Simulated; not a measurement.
**C₂H₇Al₂NO: a spread of methods and bases**

Aim: run C₂H₇Al₂NO under a spread of inputs, and see what each costs and gives.

Method: the settings change from run to run; program: unnamed code, Gaussian basis.

### Step 1. The relaxed structure

The structure was relaxed beforehand with PBE0-D4 in a triple-zeta def2 set.

13 atoms, charge 0, spin multiplicity 1.

Atoms are counted from 1 here; the program's logs count them from 0.

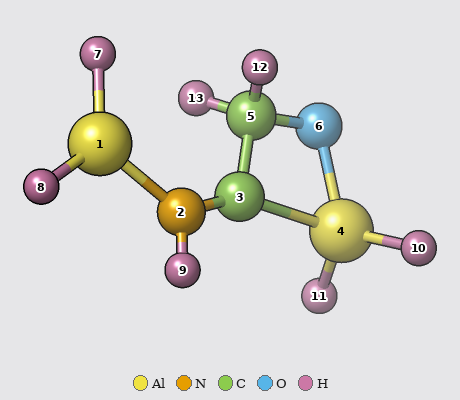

The structure; aluminium yellow, nitrogen amber, carbon green, oxygen blue, hydrogen pink; atoms are numbered from 1 in the order of the file.

### Step 2. SVWN5/cc-pVTZ

Options: charge +1, multiplicity 2, restricted open-shell orbitals, atoms shaken by 0.15 Å, high accuracy.

in.yaml

```yaml
crystal:
  periodic: [false, false, false]
  atoms:
    - {symbol: Al, position_ang: [0.058799, -1.922976, 1.520565]}
    - {symbol: N, position_ang: [-0.490459, -1.474203, 0.040890]}
    - {symbol: C, position_ang: [-0.314002, -0.004508, -0.555179]}
    - {symbol: Al, position_ang: [-0.388926, 1.527153, -1.771904]}
    - {symbol: C, position_ang: [0.861138, 0.682473, 0.222559]}
    - {symbol: O, position_ang: [0.755269, 2.063173, -0.260927]}
    - {symbol: H, position_ang: [1.021718, -1.283022, 2.390607]}
    - {symbol: H, position_ang: [-0.557541, -3.290077, 1.870574]}
    - {symbol: H, position_ang: [-1.395290, -1.520633, -0.584916]}
    - {symbol: H, position_ang: [-0.237255, 1.175757, -3.190488]}
    - {symbol: H, position_ang: [-2.106927, 2.421434, -1.411734]}
    - {symbol: H, position_ang: [1.782468, 0.613787, 0.289424]}
    - {symbol: H, position_ang: [0.389230, 1.213487, 1.293032]}
basis:
  gaussian: {orbitals: cc-pVTZ}
total_charge: 1
magnetization: {spin_polarized: false, initial_magnetization: 1}
hamiltonian: {xc: {name: SVWN5}}
accuracy: high
output: {forces: true}
```

Started as:

```sh
$ dft run in.yaml --threads 4 --pin off --events-out ev --progress --plain --max-ram 10444MiB
```

The program printed:

```text
Functional definition: SVWN5
  name "SVWN5"
  cite "Dirac, Proc. Camb. Phil. Soc. 26, 376 (1930) doi:10.1017/S0305004100016108"
  cite "Slater, Phys. Rev. 81, 385 (1951) doi:10.1103/PhysRev.81.385"
  cite "Vosko, Wilk & Nusair, Can. J. Phys. 58, 1200 (1980) doi:10.1139/p80-159"
  exchange = slater_x
  correlation = vwn5_c
5225 factors; integrals over basis functions are off by at most 2.8e-8 eV
mean field evaluation 1: about -18746.9203 eV, gradient 1.3e2 eV
mean field evaluation 2: about -18746.9092 eV, gradient 1.3e2 eV
mean field evaluation 4: about -18787.6355 eV, gradient 6.8e1 eV
mean field evaluation 8: about -18799.3596 eV, gradient 2.0e1 eV
mean field evaluation 16: about -18802.0797 eV, gradient 1.3e1 eV
mean field evaluation 32: about -18588.1519 eV, gradient 2.1e2 eV
mean field evaluation 64: about -18802.6260 eV, gradient 4.1e-1 eV
mean field evaluation 96: about -18802.5929 eV, gradient 2.7e0 eV
mean field evaluation 128: about -18795.9045 eV, gradient 7.0e0 eV
mean field -18802.94472701 eV, -690.9954736240 hartree, gradient 1.6e-8 eV, S^2 0.750000; 10 other end points of the search recorded, 0 dependent functions left out
the calculation of the forces begins
reference -18802.94473247 eV, -690.9954738245 hartree; 30, 29 occupied and 256, 257 virtual orbitals, 5225 factors
Total energy: -18802.94473247 eV, -690.9954738245 hartree
Atom 0 at     0.058799    -1.922976     1.520565 Å, force     0.404839    -3.200546     3.985316 eV/Å
Atom 1 at    -0.490459    -1.474203     0.040890 Å, force    -4.481240     8.514979   -10.050495 eV/Å
Atom 2 at    -0.314002    -0.004508    -0.555179 Å, force     3.712354    -5.623544     5.251128 eV/Å
Atom 3 at    -0.388926     1.527153    -1.771904 Å, force    -1.336297     2.195954     2.929110 eV/Å
Atom 4 at     0.861138     0.682473     0.222559 Å, force   -12.562390     5.060927     0.390916 eV/Å
Atom 5 at     0.755269     2.063173    -0.260927 Å, force    -0.760713    -0.614643    -3.013125 eV/Å
Atom 6 at     1.021718    -1.283022     2.390607 Å, force     1.617701     1.498947     1.081925 eV/Å
Atom 7 at    -0.557541    -3.290077     1.870574 Å, force    -0.358262    -0.604764     0.205820 eV/Å
Atom 8 at    -1.395290    -1.520633    -0.584916 Å, force     1.679769    -1.642041     1.794468 eV/Å
Atom 9 at    -0.237255     1.175757    -3.190488 Å, force     0.475812    -0.198641    -1.883530 eV/Å
Atom 10 at    -2.106927     2.421434    -1.411734 Å, force     1.322835    -0.593812    -0.220345 eV/Å
Atom 11 at     1.782468     0.613787     0.289424 Å, force     9.272987    -2.278568     0.942270 eV/Å
Atom 12 at     0.389230     1.213487     1.293032 Å, force     1.012605    -2.514247    -1.413457 eV/Å
Dipole moment:    -0.197113    -0.042574    -0.188132 e Å
```

It took 28 s on 4 threads of Intel Xeon 6975P-C, shared host; peak memory 2.8 GiB.

Largest force 13.914 eV/Å.

### Step 3. rPW86-PBE/def2-TZVPP

Options: atoms shaken by 0.03 Å, density fitting with def2-universal-jkfit, D3(BJ) dispersion.

in.yaml

```yaml
crystal:
  periodic: [false, false, false]
  atoms:
    - {symbol: Al, position_ang: [0.068637, -2.009795, 1.623545]}
    - {symbol: N, position_ang: [-0.594238, -1.141183, 0.123470]}
    - {symbol: C, position_ang: [-0.228719, 0.027357, -0.364899]}
    - {symbol: Al, position_ang: [-0.387206, 1.574299, -1.713893]}
    - {symbol: C, position_ang: [0.739696, 0.958440, 0.268420]}
    - {symbol: O, position_ang: [0.754118, 2.104952, -0.530457]}
    - {symbol: H, position_ang: [1.124251, -1.294306, 2.398270]}
    - {symbol: H, position_ang: [-0.614527, -3.493860, 1.802555]}
    - {symbol: H, position_ang: [-1.306495, -1.619151, -0.448122]}
    - {symbol: H, position_ang: [0.064808, 1.121506, -3.185311]}
    - {symbol: H, position_ang: [-1.889339, 2.353077, -1.646348]}
    - {symbol: H, position_ang: [1.735594, 0.418941, 0.353083]}
    - {symbol: H, position_ang: [0.418448, 1.148284, 1.339895]}
basis:
  gaussian: {orbitals: def2-TZVPP, fitting: {mean_field: def2-universal-jkfit}}
hamiltonian: {xc: {name: rPW86-PBE}, dispersion: d3bj}
```

The command is unchanged.

The program printed:

```text
Functional definition: rPW86-PBE
  name "rPW86-PBE"
  cite "Murray, Lee & Langreth, J. Chem. Theory Comput. 5, 2754 (2009) doi:10.1021/ct900365q"
  cite "Perdew, Burke & Ernzerhof, Phys. Rev. Lett. 77, 3865 (1996) doi:10.1103/PhysRevLett.77.3865"
  parent pbe
  exchange = rpw86_x
  correlation = pbe_c
686 factors; integrals over basis functions are off by at most 1.2e0 eV
mean field evaluation 1: about -18932.4623 eV, gradient 8.6e1 eV
mean field evaluation 2: about -18717.9386 eV, gradient 2.3e2 eV
mean field evaluation 4: about -18946.0549 eV, gradient 2.6e1 eV
mean field evaluation 8: about -18947.7637 eV, gradient 8.1e-1 eV
mean field evaluation 16: about -18947.7638 eV, gradient 1.9e-4 eV
mean field -18947.76375203 eV, -696.3174746314 hartree, gradient 6.0e-5 eV, S^2 0.000000; 0 other end points of the search recorded, 0 dependent functions left out
reference -18947.76390644 eV, -696.3174803062 hartree; 30, 30 occupied and 276, 276 virtual orbitals, 686 factors
Total energy: -18948.06771155 eV, -696.3286449380 hartree
```

Run time: 3.3 s. Hardware: 4 threads of Intel Xeon 6975P-C, shared host; peak memory 0.55 GiB.

### Step 4. CAM-B3LYP/cc-pVTZ

Set apart from the defaults: D3(BJ) dispersion, high accuracy.

in.yaml

```yaml
crystal:
  periodic: [false, false, false]
  atoms:
    - {symbol: Al, position_ang: [0.070914, -2.042051, 1.599833]}
    - {symbol: N, position_ang: [-0.581140, -1.153906, 0.107678]}
    - {symbol: C, position_ang: [-0.262278, 0.024706, -0.357001]}
    - {symbol: Al, position_ang: [-0.452519, 1.573629, -1.743742]}
    - {symbol: C, position_ang: [0.757199, 0.919509, 0.281151]}
    - {symbol: O, position_ang: [0.779171, 2.048888, -0.525011]}
    - {symbol: H, position_ang: [1.166137, -1.324921, 2.462977]}
    - {symbol: H, position_ang: [-0.586503, -3.455559, 1.812849]}
    - {symbol: H, position_ang: [-1.290153, -1.621995, -0.450174]}
    - {symbol: H, position_ang: [0.086133, 1.152754, -3.191336]}
    - {symbol: H, position_ang: [-1.880133, 2.291573, -1.647326]}
    - {symbol: H, position_ang: [1.739026, 0.409739, 0.336136]}
    - {symbol: H, position_ang: [0.474643, 1.142934, 1.328564]}
basis:
  gaussian: {orbitals: cc-pVTZ}
hamiltonian: {xc: {name: CAM-B3LYP}, dispersion: d3bj}
accuracy: high
output: {forces: true}
```

The command is unchanged.

The program printed:

```text
Functional definition: CAM-B3LYP
  name "CAM-B3LYP"
  cite "Yanai, Tew & Handy, Chem. Phys. Lett. 393, 51 (2004) doi:10.1016/j.cplett.2004.06.011"
  cite "Iikura, Tsuneda, Yanai & Hirao, J. Chem. Phys. 115, 3540 (2001) doi:10.1063/1.1383587"
  cite "Becke, Phys. Rev. A 38, 3098 (1988) doi:10.1103/PhysRevA.38.3098"
  cite "Lee, Yang & Parr, Phys. Rev. B 37, 785 (1988) doi:10.1103/PhysRevB.37.785"
  cite "Vosko, Wilk & Nusair, Can. J. Phys. 58, 1200 (1980) doi:10.1139/p80-159"
  parameter alpha = 0.19
  parameter beta = 0.46
  parameter omega = 0.33/bohr
  parameter ac = 0.81
  # Exact exchange under (alpha + beta erf(omega r))/r, Becke's under what is left of 1/r.
  exchange = (1 - alpha - beta)*b88_x + beta*b88_x_sr(omega) + alpha*exact_x + beta*exact_x_lr(omega)
  correlation = (1 - ac)*vwn5_c + ac*lyp_c
5177 factors; integrals over basis functions are off by at most 2.0e-8 eV
765 factors; integrals over basis functions are off by at most 2.2e-9 eV
mean field evaluation 1: about -18911.3093 eV, gradient 6.3e1 eV
mean field evaluation 2: about -18899.3218 eV, gradient 9.9e1 eV
mean field evaluation 4: about -18918.6562 eV, gradient 7.0e0 eV
mean field evaluation 8: about -18918.8964 eV, gradient 6.2e-1 eV
mean field evaluation 16: about -18918.8976 eV, gradient 5.4e-4 eV
mean field -18918.89759256 eV, -695.2566628374 hartree, gradient 6.0e-8 eV, S^2 0.000000; 0 other end points of the search recorded, 0 dependent functions left out
the calculation of the forces begins
reference -18918.89761848 eV, -695.2566637898 hartree; 30, 30 occupied and 256, 256 virtual orbitals, 5177 factors
Total energy: -18919.15337801 eV, -695.2660627791 hartree
Atom 0 at     0.070914    -2.042051     1.599833 Å, force     0.030630    -0.067574     0.088135 eV/Å
Atom 1 at    -0.581140    -1.153906     0.107678 Å, force     0.002421     0.061002    -0.038773 eV/Å
Atom 2 at    -0.262278     0.024706    -0.357001 Å, force    -0.041392    -0.123508     0.034408 eV/Å
Atom 3 at    -0.452519     1.573629    -1.743742 Å, force    -0.117397     0.099956    -0.221952 eV/Å
Atom 4 at     0.757199     0.919509     0.281151 Å, force     0.144311    -0.151745     0.297636 eV/Å
Atom 5 at     0.779171     2.048888    -0.525011 Å, force    -0.003364     0.056368    -0.047565 eV/Å
Atom 6 at     1.166137    -1.324921     2.462977 Å, force    -0.080074    -0.050490    -0.064278 eV/Å
Atom 7 at    -0.586503    -3.455559     1.812849 Å, force     0.043658     0.100066    -0.019044 eV/Å
Atom 8 at    -1.290153    -1.621995    -0.450174 Å, force     0.050372     0.040128     0.034466 eV/Å
Atom 9 at     0.086133     1.152754    -3.191336 Å, force    -0.035552     0.028677     0.092035 eV/Å
Atom 10 at    -1.880133     2.291573    -1.647326 Å, force     0.091499    -0.044782    -0.008726 eV/Å
Atom 11 at     1.739026     0.409739     0.336136 Å, force    -0.111889     0.066261    -0.019048 eV/Å
Atom 12 at     0.474643     1.142934     1.328564 Å, force     0.026779    -0.014358    -0.127294 eV/Å
Dipole moment:    -0.088099    -1.408385     0.928611 e Å
```

Wall time 19 s (4 threads of Intel Xeon 6975P-C, shared host); peak memory 3.1 GiB.

Largest force 0.364 eV/Å, dipole 8.11 D.

### Step 5. revPBE/cc-pVTZ

This run has atoms shaken by 0.15 Å.

in.yaml

```yaml
crystal:
  periodic: [false, false, false]
  atoms:
    - {symbol: Al, position_ang: [0.245537, -1.842945, 1.458019]}
    - {symbol: N, position_ang: [-0.522921, -1.167214, 0.187412]}
    - {symbol: C, position_ang: [0.019828, -0.085999, -0.134599]}
    - {symbol: Al, position_ang: [-0.383689, 1.710316, -1.787963]}
    - {symbol: C, position_ang: [0.528994, 0.998525, 0.286456]}
    - {symbol: O, position_ang: [0.988187, 1.916555, -0.580680]}
    - {symbol: H, position_ang: [1.277054, -1.178412, 2.433209]}
    - {symbol: H, position_ang: [-0.238325, -3.808297, 1.868378]}
    - {symbol: H, position_ang: [-1.489954, -1.581608, -0.416307]}
    - {symbol: H, position_ang: [-0.026157, 1.101751, -3.176934]}
    - {symbol: H, position_ang: [-1.726324, 2.327466, -1.635140]}
    - {symbol: H, position_ang: [1.787200, 0.473999, 0.571252]}
    - {symbol: H, position_ang: [0.367127, 1.127025, 1.248046]}
basis:
  gaussian: {orbitals: cc-pVTZ}
hamiltonian: {xc: {name: revPBE}}
output: {forces: true}
```

Same command.

The program printed:

```text
Functional definition: revPBE
  name "revPBE"
  cite "Zhang & Yang, Phys. Rev. Lett. 80, 890 (1998) doi:10.1103/PhysRevLett.80.890"
  cite "Perdew, Burke & Ernzerhof, Phys. Rev. Lett. 77, 3865 (1996) doi:10.1103/PhysRevLett.77.3865"
  parameter kappa = 1.245
  parameter beta = 0.06672455060314922
  exchange = pbe_x(kappa = kappa, mu = beta*pi^2/3)
  correlation = pbe_c(beta = beta)
1636 factors; their error is unknown
mean field evaluation 1: about -18892.5396 eV, gradient 9.0e1 eV
mean field evaluation 2: about -18758.2704 eV, gradient 2.2e2 eV
mean field evaluation 4: about -18907.6224 eV, gradient 3.4e1 eV
mean field evaluation 8: about -18910.3840 eV, gradient 1.1e0 eV
mean field evaluation 16: about -18910.3582 eV, gradient 1.9e-3 eV
mean field -18910.35817491 eV, -694.9428450267 hartree, gradient 4.3e-5 eV, S^2 0.000000; 1 other end points of the search recorded, 0 dependent functions left out
the calculation of the forces begins
reference -18910.35825397 eV, -694.9428479321 hartree; 30, 30 occupied and 256, 256 virtual orbitals, 1636 factors
Total energy: -18910.35825397 eV, -694.9428479321 hartree
Atom 0 at     0.245537    -1.842945     1.458019 Å, force     1.933125    -6.122461     5.861097 eV/Å
Atom 1 at    -0.522921    -1.167214     0.187412 Å, force    -6.970779    -2.245638    -4.027525 eV/Å
Atom 2 at     0.019828    -0.085999    -0.134599 Å, force    -4.758505    -1.568745    -6.571213 eV/Å
Atom 3 at    -0.383689     1.710316    -1.787963 Å, force     1.856597    -1.476730     0.097406 eV/Å
Atom 4 at     0.528994     0.998525     0.286456 Å, force     8.877002     1.979076    -0.043005 eV/Å
Atom 5 at     0.988187     1.916555    -0.580680 Å, force    -1.096566     2.635471    -1.218830 eV/Å
Atom 6 at     1.277054    -1.178412     2.433209 Å, force     0.172051     0.294419     0.003336 eV/Å
Atom 7 at    -0.238325    -3.808297     1.868378 Å, force     0.555254     2.283694    -0.536836 eV/Å
Atom 8 at    -1.489954    -1.581608    -0.416307 Å, force     3.265003     0.984618     1.256356 eV/Å
Atom 9 at    -0.026157     1.101751    -3.176934 Å, force     0.242800    -0.067842    -0.678041 eV/Å
Atom 10 at    -1.726324     2.327466    -1.635140 Å, force    -1.608509     0.898018     0.444739 eV/Å
Atom 11 at     1.787200     0.473999     0.571252 Å, force    -1.377284     0.369202     0.121995 eV/Å
Atom 12 at     0.367127     1.127025     1.248046 Å, force    -1.090189     2.036918     5.290521 eV/Å
Dipole moment:    -0.213450    -0.209392     0.342937 e Å
```

Wall time 2.4 s (4 threads of Intel Xeon 6975P-C, shared host); peak memory 0.45 GiB.

Largest force 9.095 eV/Å, dipole 2.19 D.

### Step 6. B97M-V/def2-mTZVP

Options: coordinates scaled by 1.05, a point charge of 1.00 e beside it.

in.yaml

```yaml
crystal:
  periodic: [false, false, false]
  atoms:
    - {symbol: Al, position_ang: [0.074460, -2.144154, 1.679825]}
    - {symbol: N, position_ang: [-0.610197, -1.211602, 0.113062]}
    - {symbol: C, position_ang: [-0.275391, 0.025941, -0.374851]}
    - {symbol: Al, position_ang: [-0.475145, 1.652310, -1.830929]}
    - {symbol: C, position_ang: [0.795059, 0.965485, 0.295209]}
    - {symbol: O, position_ang: [0.818129, 2.151332, -0.551262]}
    - {symbol: H, position_ang: [1.224444, -1.391167, 2.586126]}
    - {symbol: H, position_ang: [-0.615828, -3.628337, 1.903491]}
    - {symbol: H, position_ang: [-1.354660, -1.703095, -0.472683]}
    - {symbol: H, position_ang: [0.090440, 1.210392, -3.350903]}
    - {symbol: H, position_ang: [-1.974139, 2.406152, -1.729692]}
    - {symbol: H, position_ang: [1.825978, 0.430226, 0.352943]}
    - {symbol: H, position_ang: [0.498376, 1.200080, 1.394992]}
basis:
  gaussian: {orbitals: def2-mTZVP, point_charges: [{charge: 1.00, position_ang: [4.966, -0.716, 0.084]}]}
hamiltonian: {xc: {name: B97M-V}}
output: {forces: true}
```

The command is unchanged.

The program printed:

```text
Functional definition: B97M-V
  name "B97M-V"
  cite "Mardirossian & Head-Gordon, J. Chem. Phys. 142, 074111 (2015) doi:10.1063/1.4907719"
  cite "Becke, J. Chem. Phys. 107, 8554 (1997) doi:10.1063/1.475007"
  cite "Vydrov & Van Voorhis, J. Chem. Phys. 133, 244103 (2010) doi:10.1063/1.3521275"
  # Of w^i u^j: cxij and so on, Table III.
  parameter cx00 = 1.000
  parameter cx01 = 1.308
  parameter cx02 = 1.901
  parameter cx10 = 0.416
  parameter cx11 = 3.070
  parameter css00 = 1.000
  parameter css02 = -1.855
  parameter css10 = -5.668
  parameter css32 = -20.497
  parameter css42 = -20.364
  parameter cos00 = 1.000
  parameter cos01 = 1.573
  parameter cos03 = -6.298
  parameter cos10 = 2.535
  parameter cos32 = -6.427
  parameter b = 6.0
  parameter c = 0.01
  gx(w, u) = cx00 + cx01*u + cx02*u^2 + (cx10 + cx11*u)*w
  gss(w, u) = css00 + css02*u^2 + css10*w + (css32*w^3 + css42*w^4)*u^2
  gos(w, u) = cos00 + cos01*u + cos03*u^3 + cos10*w + cos32*w^3*u^2
  exchange = spin_sum(e_x_unif_s*gx(b97_w, b97_u_x))
  correlation = spin_sum(e_c_pw_mod_same_spin*gss(b97_w, b97_u_same))
      + integral(e_c_pw_mod_opposite_spin*gos(b97_w_opposite, b97_u_opposite)) + vv10(b, c)
1428 factors; their error is unknown
mean field evaluation 1: about -18906.1538 eV, gradient 6.8e1 eV
mean field evaluation 2: about -18726.4668 eV, gradient 1.9e2 eV
mean field evaluation 4: about -18914.9361 eV, gradient 2.1e1 eV
mean field evaluation 8: about -18916.2012 eV, gradient 3.5e-1 eV
mean field evaluation 16: about -18916.1543 eV, gradient 3.3e-3 eV
mean field -18916.15428477 eV, -695.1558481355 hartree, gradient 3.1e-5 eV, S^2 0.000000; 0 other end points of the search recorded, 0 dependent functions left out
the calculation of the forces begins
reference -18916.15437210 eV, -695.1558513449 hartree; 30, 30 occupied and 116, 116 virtual orbitals, 1428 factors
Total energy: -18916.15437210 eV, -695.1558513449 hartree
Atom 0 at     0.074460    -2.144154     1.679825 Å, force    -0.669738     0.007443    -0.273609 eV/Å
Atom 1 at    -0.610197    -1.211602     0.113062 Å, force     0.377305     1.368876    -0.724488 eV/Å
Atom 2 at    -0.275391     0.025941    -0.374851 Å, force     0.099879    -1.145167     0.857193 eV/Å
Atom 3 at    -0.475145     1.652310    -1.830929 Å, force     0.072033     0.119154     0.371061 eV/Å
Atom 4 at     0.795059     0.965485     0.295209 Å, force    -0.589054     0.469694    -0.210017 eV/Å
Atom 5 at     0.818129     2.151332    -0.551262 Å, force    -0.744340    -2.581303     0.622831 eV/Å
Atom 6 at     1.224444    -1.391167     2.586126 Å, force    -0.554292    -0.413182    -0.687181 eV/Å
Atom 7 at    -0.615828    -3.628337     1.903491 Å, force     0.527992     1.008162    -0.166745 eV/Å
Atom 8 at    -1.354660    -1.703095    -0.472683 Å, force     1.307743     1.023177     0.976468 eV/Å
Atom 9 at     0.090440     1.210392    -3.350903 Å, force    -0.207902     0.191457     0.935187 eV/Å
Atom 10 at    -1.974139     2.406152    -1.729692 Å, force     0.963674    -0.483486    -0.011144 eV/Å
Atom 11 at     1.825978     0.430226     0.352943 Å, force    -1.037704     0.524236    -0.085711 eV/Å
Atom 12 at     0.498376     1.200080     1.394992 Å, force     0.490212    -0.253750    -1.568335 eV/Å
Dipole moment:    -0.511566    -1.370807     0.837728 e Å
```

Wall time 3.6 s (4 threads of Intel Xeon 6975P-C, shared host); peak memory 0.32 GiB.

Largest force 2.758 eV/Å, dipole 8.10 D.

### Step 7. B97M-V/def2-SVP

This run has atoms shaken by 0.15 Å.

in.yaml

```yaml
crystal:
  periodic: [false, false, false]
  atoms:
    - {symbol: Al, position_ang: [0.285756, -2.045712, 1.582853]}
    - {symbol: N, position_ang: [-0.510879, -1.173546, -0.284235]}
    - {symbol: C, position_ang: [-0.318915, 0.069983, -0.455551]}
    - {symbol: Al, position_ang: [-0.297486, 1.715499, -1.885655]}
    - {symbol: C, position_ang: [0.838439, 0.806624, 0.344206]}
    - {symbol: O, position_ang: [0.854841, 2.145204, -0.297534]}
    - {symbol: H, position_ang: [1.476117, -1.238045, 2.693921]}
    - {symbol: H, position_ang: [-0.473157, -3.442602, 1.803259]}
    - {symbol: H, position_ang: [-1.249750, -1.630299, -0.365808]}
    - {symbol: H, position_ang: [-0.019389, 1.210801, -3.270425]}
    - {symbol: H, position_ang: [-2.195655, 2.272376, -1.404931]}
    - {symbol: H, position_ang: [1.446120, 0.595764, 0.339513]}
    - {symbol: H, position_ang: [0.645067, 1.166839, 1.302672]}
basis:
  gaussian: {orbitals: def2-SVP}
hamiltonian: {xc: {name: B97M-V}}
```

The command is unchanged.

The program printed:

```text
Functional definition: B97M-V
  name "B97M-V"
  cite "Mardirossian & Head-Gordon, J. Chem. Phys. 142, 074111 (2015) doi:10.1063/1.4907719"
  cite "Becke, J. Chem. Phys. 107, 8554 (1997) doi:10.1063/1.475007"
  cite "Vydrov & Van Voorhis, J. Chem. Phys. 133, 244103 (2010) doi:10.1063/1.3521275"
  # Of w^i u^j: cxij and so on, Table III.
  parameter cx00 = 1.000
  parameter cx01 = 1.308
  parameter cx02 = 1.901
  parameter cx10 = 0.416
  parameter cx11 = 3.070
  parameter css00 = 1.000
  parameter css02 = -1.855
  parameter css10 = -5.668
  parameter css32 = -20.497
  parameter css42 = -20.364
  parameter cos00 = 1.000
  parameter cos01 = 1.573
  parameter cos03 = -6.298
  parameter cos10 = 2.535
  parameter cos32 = -6.427
  parameter b = 6.0
  parameter c = 0.01
  gx(w, u) = cx00 + cx01*u + cx02*u^2 + (cx10 + cx11*u)*w
  gss(w, u) = css00 + css02*u^2 + css10*w + (css32*w^3 + css42*w^4)*u^2
  gos(w, u) = cos00 + cos01*u + cos03*u^3 + cos10*w + cos32*w^3*u^2
  exchange = spin_sum(e_x_unif_s*gx(b97_w, b97_u_x))
  correlation = spin_sum(e_c_pw_mod_same_spin*gss(b97_w, b97_u_same))
      + integral(e_c_pw_mod_opposite_spin*gos(b97_w_opposite, b97_u_opposite)) + vv10(b, c)
1423 factors; their error is unknown
mean field evaluation 1: about -18881.0382 eV, gradient 6.7e1 eV
mean field evaluation 2: about -18689.5867 eV, gradient 2.0e2 eV
mean field evaluation 4: about -18891.1736 eV, gradient 1.5e1 eV
mean field evaluation 8: about -18892.0901 eV, gradient 5.9e-1 eV
mean field evaluation 16: about -18892.0097 eV, gradient 8.7e-4 eV
mean field -18892.00970455 eV, -694.2685511781 hartree, gradient 1.7e-5 eV, S^2 0.000000; 1 other end points of the search recorded, 0 dependent functions left out
reference -18892.00978393 eV, -694.2685540954 hartree; 30, 30 occupied and 97, 97 virtual orbitals, 1423 factors
Total energy: -18892.00978393 eV, -694.2685540954 hartree
```

Wall time 3.2 s (4 threads of Intel Xeon 6975P-C, shared host); peak memory 0.29 GiB.

(Part 1 of 2 ends here.)
